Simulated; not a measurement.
# VCuAgO₄: which moments are parallel?

VCuAgO₄ in the orthorhombic space group Pnma. Collinear spins, PBEsol+U. Red arrows stand for moments up, blue ones for moments down; the arrows' direction in space is only a way to draw them. Other atoms are drawn small. Thin lines mark a cell that repeats in the calculation.

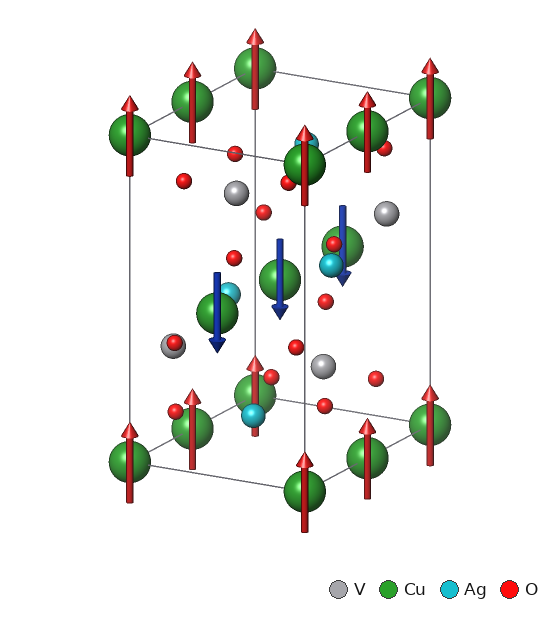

The Cu atoms carry 0.65 μB each, as the program attributes them to the atoms. Weaker moments, up to 0.13 μB on O, have no arrow. Counted once each, as many moments point up as down, so the order is antiferromagnetic; the picture shows some atoms more than once. Seen from any one Cu atom, both Cu at 3.46 Å are parallel; all four Cu at 5.38 Å are antiparallel; both Cu at 5.44 Å are parallel. Whether this order is the lowest in energy takes runs of other orders to tell.

Measured cost: 13 s on 1 × NVIDIA GB200 (shared by up to 2 runs) with 32 threads of Arm Neoverse V2, shared host (SCF, PBEsol+U, spin-polarised, VCuAgO4, 28 atoms, k-mesh 4×6×6, cutoff 420 eV).
